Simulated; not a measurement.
# Run report: CsI, single-point calculation

CsI (2 atoms in the cell), computed with DFT PBE, scalar-relativistic, plane waves, PAW, no spin polarisation.

The structure derives from a Materials Project entry. Figures and captions count atoms from 1; the log counts them from 0 in places.

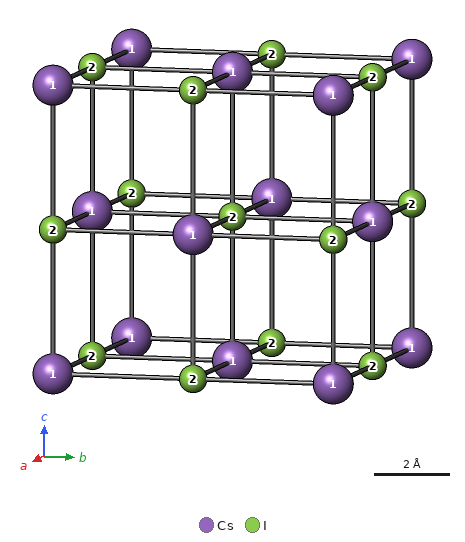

Figure 1. The input geometry (ball-and-stick view of the cell 4 times as large as that of the calculation, set on its symmetry axes, seen slightly off an axis; atoms are numbered from 1 in the order of the input). Near neighbours in the crystal (not all of them lie inside the picture): Cs has 6 I at 3.91 Å; I has 6 Cs at 3.91 Å.

**The input**
```yaml
crystal:
  lattice:
    - [0.0, 3.905081252, 3.905081252]
    - [3.905081252, 0.0, 3.905081252]
    - [3.905081252, 3.905081252, 0.0]
  atoms:
    - { symbol: Cs, position: [0.0, 0.0, 0.0] }
    - { symbol: I, position: [0.5, 0.5, 0.5] }
basis:
  ecutwfc: 500
  fft_grid_basis: typed
kpoints:
  mp_grid: { grid: [6, 6, 6] }
hamiltonian:
  xc: pbe
  pseudopotentials: { kind: paw }
scf:
  occupations: { method: gaussian, width: 0.05 }
  n_extra_bands: 6
output:
  forces: true
  stress: false
  eigenvalues: true
  bader: false
  write_density: false
  volumetric_format: npy
  band_densities:
    - { e_range: [-2.55, -1.94] }
    - { e_range: [1.94, 2.55] }
    - { e_range: [-2.75, -1.92] }
    - { e_range: [-8.88, -8.63] }
    - { e_range: [-12.21, -12.08] }
    - { e_range: [-21.93, -21.86] }
  dos:
    e_range: [-30, 8]
    de: 0.02
    method: { smearing: { sigma: 0.03, scheme: gaussian } }
    projected: { site_lists: { Cs: [Cs], I: [I] } }
checkpoint:
  read: start.run
  write: ck
  compress: false
  write_wavefunctions: false
  write_every: 100000
```

Run as:
```bash
dft run input.yaml --threads 1 --pin off --max-ram 2560MiB --backend cpu --events-out ev --progress --plain --runs-dir out
```

**The program's output**
```
scf.n_extra_bands = 6 over 13 filled bands (N_el = 26.0): the run solves 19 bands
Engine: dft, aarch64-unknown-linux-gnu
Pseudopotentials: kind: paw
Pseudopotential: Cs, paw, valence charge 9, recommended cutoff 420 eV (normal), Cs.paw
Pseudopotential: I, paw, valence charge 17, recommended cutoff 420 eV (normal), I.paw
Functional definition: PBE
  parameter kappa = 0.804
  parameter beta = 0.06672455060314922
  exchange = pbe_x(kappa = kappa, mu = beta*pi^2/3)
  correlation = pbe_c(beta = beta)
Crystal: 2 atoms, lattice volume = 119.102 Å³
Basis set: ecut = 500 eV, 2975 PW (Γ), exchange–correlation on 90×90×90 points (8 copies of the dense FFT grid, shifted against one another)
Bands: 19, of which v1, the nominal top of the filled ones, is band 13 counted from 1 (12 counted from 0)
Symmetry: 48 space group operations
Space group: Fm-3m (ITA 225), of the structure as read, at distance tolerance 4.9e-5 Å
k-points: 16 of 216
Non-local potential: Cs, projectors of the file, l = 0: 3, l = 1: 2, l = 2: 2, l = 3: 2
Non-local potential: I, projectors of the file, l = 0: 2, l = 1: 2, l = 2: 2, l = 3: 2
PAW form: soft (Blöchl's): semilocal exchange-correlation on the pseudo side does not see the compensation charge
PAW one-centre angular grid: Cs, 194 points (default); XC on 64 Gauss nodes
PAW one-centre angular grid: I, 590 points (default); XC on 64 Gauss nodes
Initial density: read from a saved state, or passed on in memory by an earlier SCF of this step, an earlier step, the calling program or the single point that the run made first
Stability of the state it starts from, as read at its close in the unpolarized treatment: not read negative (Ritz values of 1 − χ₀K, real part plus size of imaginary part, from 0.84 to 1.2, by its mixing steps under the symmetry group of the SCF that read it)
Initial wavefunctions: pseudopotential atomic-orbital guess
Functional: x = pbe(κ = 0.804, μ = 0.2195149727645171), c = pbe(β = 0.06672455060314922)
iter 1 solved again at ethr=2.38e-7 eV; its pass at ethr=3.10e-3 eV (dr2=6.18e-5 eV) is discarded
SCF iter   1: F=—  HF=-13186.816920 eV  |F-HF|=—  |Δ(HF+E_count)|=         —  Δρ=2.53e-6  dr2=1.24e-8  ethr=2.38e-7  ⟨swp⟩=3.1  Hψ=2642  notcnv=0
eigensolver tolerance schedule: the retry pair's looser diagonalisation over-reported the residual by 4992.25 of it (diagonalisation noise at 0.62 of the residual, at the tolerance the schedule requests for it); recorded, not acted on — ethr = c·dr2/N_el stays at c = 1.0e-1
preconditioner: auto → none  [insulator: Δε(μ)=3.905 eV  Ē_g=11.231 eV  σ=0.050 eV  W_gap=1.00  n_scr=14 (ndim 8)  ℏωp=12.7 eV  f_vac=0.192  D(μ)=0.00/eV (n_scr^D=0)  ε∞_Penn≈2.3]
SCF iter   2: F=-13186.816920 eV  HF=-13186.816920 eV  |F-HF|=5.06e-9  |Δ(HF+E_count)|=   7.76e-8  Δρ=8.45e-7  dr2=8.87e-10  ethr=4.76e-11  ⟨swp⟩=8.7  Hψ=1556  notcnv=0
SCF 1 converged in 2 iterations: F = -13186.816920 eV  dr2 = 8.87e-10
  greatest PAW one-centre occupation: 0.999 electrons in one spin orbital (limit 2), on the I atom at site 1 (counted from 0), in its partial waves of l = 2
SCF converged after 2 iterations
Free energy (F): -13186.816920 eV
Harris-Foulkes:  -13186.816920 eV  (|F-HF|=5.06e-9)
Internal energy: -13186.816920 eV  (E = F + TS)
E sigma→0 (E₀):  -13186.816920 eV
Fermi energy:    3.734395 eV
--- Per-component energies (eV) ---
  E_band       = -481.832718
  E_kinetic    = 331.243790
  E_local      = -2741.760189  (includes V_loc(G=0)·N_el)
  E_nonlocal   = -60.040278
  E_hartree    = 1341.476681
  E_xc         = -302.682572
  E_vxc        = -255.397817  (∫ρ·V_xc dr)
  E_paw        = -9883.824086  (= ΣΔE_a)
  E_vpaw       = -438.831721  (= ΣTr[D̂ρ^β])
  E_aug_tail   = -0.000028  (compensation charges beyond the density's cutoff)
  E_ewald      = -1871.230238
  E_smearing   = -0.000000  (= −TS)
  E_closure    = -0.000000  (closes the sum)
  Σ components = -13186.816920   (vs F -13186.816920, Δ=0.00e0)
--- Forces (eV/Å), atoms counted from 1 ---
  atom   1  Cs    -0.00000000     0.00000000     0.00000000
  atom   2  I      0.00000000     0.00000000     0.00000000
  max |Σ_I F_I| component: 7.07e-29 eV/Å
--- Band table (eV; the first three rows and the last of 16) ---
  k-point 0: bands = ["-40.7631", "-40.7631", "-40.7614", "-40.7614", "-40.7614", "-18.1619", "-8.4029", "-4.9623", "-4.9623", "-4.9623", "1.7813", "1.7813", "1.7813", "5.6868", "7.4592", "7.4592", "7.4592", "8.0100", "8.0100"]
  k-point 1: bands = ["-40.7631", "-40.7631", "-40.7614", "-40.7614", "-40.7614", "-18.1601", "-8.4127", "-4.9631", "-4.9631", "-4.9519", "1.5500", "1.6945", "1.6945", "6.2099", "7.4277", "7.7119", "7.7119", "8.3745", "8.3745"]
  k-point 2: bands = ["-40.7631", "-40.7631", "-40.7614", "-40.7614", "-40.7614", "-18.1564", "-8.4320", "-4.9648", "-4.9648", "-4.9313", "1.1760", "1.5340", "1.5340", "7.2077", "7.7211", "8.4179", "8.4179", "9.3037", "9.3037"]
  k-point 15: bands = ["-40.7631", "-40.7631", "-40.7614", "-40.7614", "-40.7614", "-18.1524", "-8.3879", "-5.0966", "-5.0494", "-4.9650", "1.4436", "1.5230", "1.6176", "6.8461", "8.2040", "8.2742", "8.8178", "9.5597", "10.1225"]
--- Band densities, each state counted as filled ---
  window                                       electrons  max residual (eV)  cut levels
  e_range: [-2.55, -1.94]                       5.444444             2.4e-6           0
  e_range: [1.94, 2.55]                         0.166667             1.8e-4           0
  e_range: [-2.75, -1.92]                       6.000000             2.4e-6           0
  e_range: [-8.88, -8.63]                       6.000000             2.2e-6           0
  e_range: [-12.21, -12.08]                     2.000000             1.0e-6           0
  e_range: [-21.93, -21.86]                     2.000000             2.2e-6           0
```

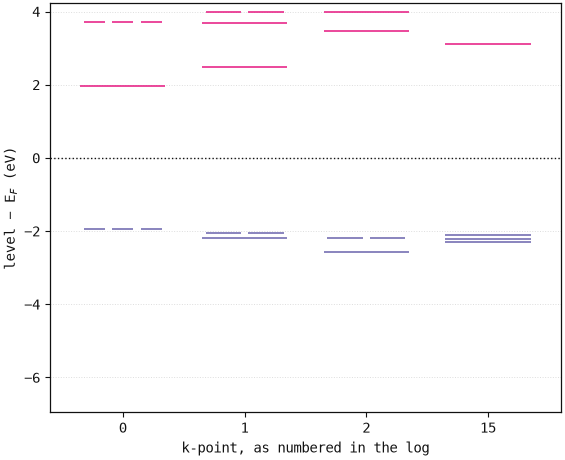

Figure 2. Kohn–Sham levels near the Fermi level (dotted) at the few k-points that the log prints; levels within 0.02 eV of each other stand side by side. Among these points the highest filled and lowest empty levels are 3.91 eV apart, which is the gap on the mesh.

**Key numbers**

```json
{"quantity": "outcome", "value": "converged"}
{"quantity": "space group (tolerance 0.01 Å)", "value": "Fm-3m (225)"}
{"quantity": "electrons treated", "value": "26"}
{"quantity": "free energy", "value": "−13186.8169 eV"}
{"quantity": "Fermi energy", "value": "3.734 eV"}
{"quantity": "gap on the k-point mesh", "value": "3.91 eV"}
{"quantity": "largest force (length of the vector)", "value": "under 0.001 eV/Å"}
{"quantity": "hardware", "value": "1 thread of Arm Neoverse N1, 98 GiB of memory available, shared host"}
{"quantity": "wall time", "value": "5.9 s"}
{"quantity": "peak memory", "value": "0.4 GiB"}
```
